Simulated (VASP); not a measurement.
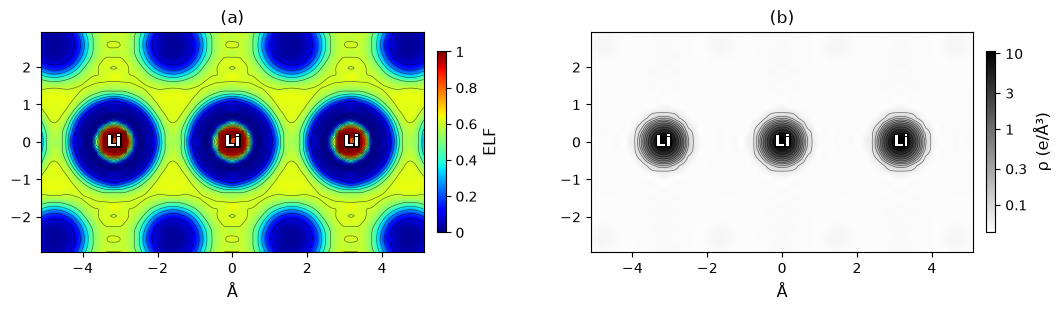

Li. (a) electron localisation function; (b) valence pseudo-density on the (100) plane of the conventional cell.

Space group P6₃/mmc.

Theory: Kohn-Sham DFT of a periodic cell, PBE, VASP PAW PBE potentials, recommended in VASP.

In a PAW calculation such maps are meaningful between the atoms, not at the nuclei.

```
CELL_PARAMETERS angstrom
3.17202 0.00000 0.00000
-1.58601 2.74705 0.00000
0.00000 0.00000 5.19289
ATOMIC_POSITIONS crystal
Li 0.66667 0.33333 0.75000
Li 0.33333 0.66667 0.25000
```

**What does the map show?**

- The plane passes through Li nuclei.
- Atoms just off the plane (Li, 0.9 Å away) can leave unmarked features too.
- Li–Li (3.17 Å): ρ at the midpoint is about 0.05 e/Å³; the ELF reaches about 0.55 near the midpoint.
- Between the atoms the lowest density in this plane is 0.04 e/Å³.

Timing: the PBE single point behind this (2 atoms in its input) took 8.2 s of wall time on one MPI rank of Intel Xeon 6975P-C (Granite Rapids). The command was `mpirun -np 1 vasp_std > vasp.out`. The host was shared with other jobs, which can slow a run.
